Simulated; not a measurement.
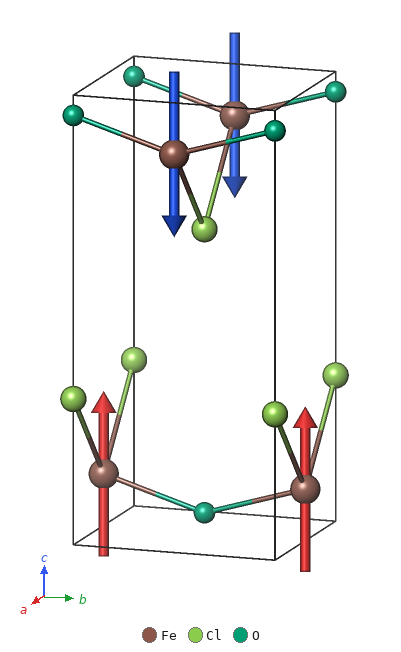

The figure gives a ball-and-stick picture of the atoms, viewed slightly off an axis. The simulation cell is outlined; an atom on or near a face, edge or corner is repeated at each equivalent position. Arrows are the site magnetic moments above 0.25 μB (those induced on non-metal atoms are left out); longer means larger, and red and blue are up and down (without spin-orbit coupling the axis itself is arbitrary).

This is the state reached for FeClO. The calculation: DFT r2SCAN, scalar-relativistic, plane waves, PAW, with a cutoff energy of 500 eV, an 8×8×4 sampling of the Brillouin zone, Gaussian smearing of 0.05 eV, collinear spins.

What is the magnetic arrangement?

Antiferromagnetic (within this cell). Site moments: 1 Fe +3.8 μB and 1 Fe −3.8 μB. The net spin moment of the whole cell is 0.0 μB.

The structure was taken from a structure as deposited in the Crystallography Open Database. It was relaxed at fixed volume with the program, DFT r2SCAN, scalar-relativistic, plane waves, PAW.

Time and hardware: a run of the r2SCAN fixed-volume relaxation behind this (6 atoms in its input) took 2.8 min of wall time on 4 threads of Arm Neoverse V2, with a peak memory of 1 GiB. The host was shared with other jobs. The program was a development build.
